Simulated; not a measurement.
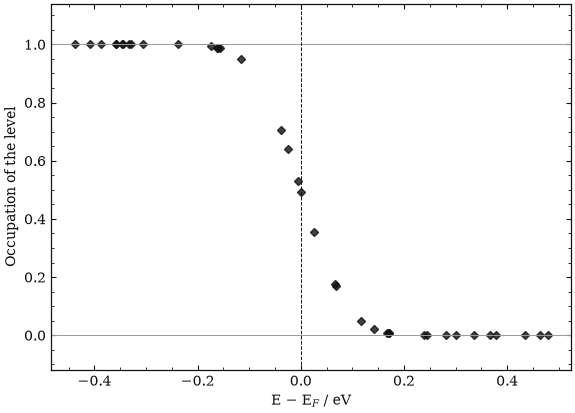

Occupations of the one-electron levels of the k mesh against their energy, from a run on NiHO₂, space group P3m1 (No. 156), 4 atoms in the cell, with the program.

### Name the smearing function and its width.

Gaussian smearing with a width of 0.1 eV. The occupations stay between 0 and 1 and die off fast, as an error function; the slope at the Fermi level is 1/(√π × width).

Cost: the run behind this (4 atoms in its input) needed 40 s of wall time on one thread of Arm Neoverse V1. The host was shared, so the time is rough. The program was a development build.
